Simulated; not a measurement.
# AlN: density of states around the gap, and what it means for S

AlN, hexagonal, space group P6₃mc (No. 186), with a = 3.113 Å and c = 4.981 Å. Bands from Quantum ESPRESSO (LDA, 24 × 24 × 12 k-points) were interpolated to a fine mesh. Transport follows from them with one relaxation time τ for all states and with bands that stay as they are when carriers are added.

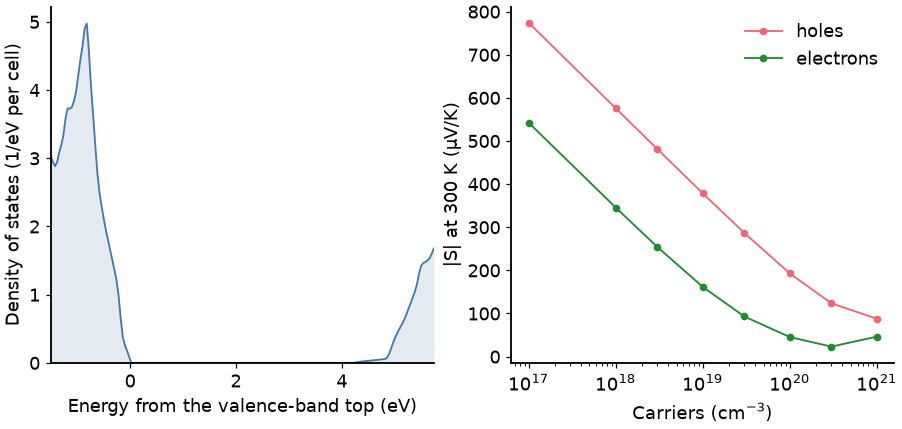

The computed gap is 4.26 eV; gaps from LDA are as a rule too small. Within 0.3 eV of the edges of the gap the cell has 0.18 states below and 0.0061 above, both spins counted. Where an edge holds more states, the same number of carriers leaves the Fermi level further out of the band, so |S| is larger for holes: 193 against 45 µV/K for electrons at 10²⁰ cm⁻³.

Wall times in the study that this comes from, which may hold more runs than are used here (Quantum ESPRESSO's pw.x, LDA, AlN, 4 atoms, cutoff 84 Ry), all on 8 MPI ranks of AMD EPYC 7R43 (Zen 3), shared host:

| run | k-mesh | dense mesh | runs | wall time |
| --- | --- | --- | --- | --- |
| SCF | 6×6×4 | – | 1 | 5.1 s |
| SCF | 9×9×6 | – | 1 | 11 s |
| states at fixed density | 24×24×12 | 24×24×12 | 1 | 42 s |
| bands at fixed density | – | – | 2 | 3.9 to 23 s each |

Each time is that of one step. Some steps read the files of earlier runs, which need not all be listed here.

[This study's Quantum ESPRESSO runs used version 7.5.]
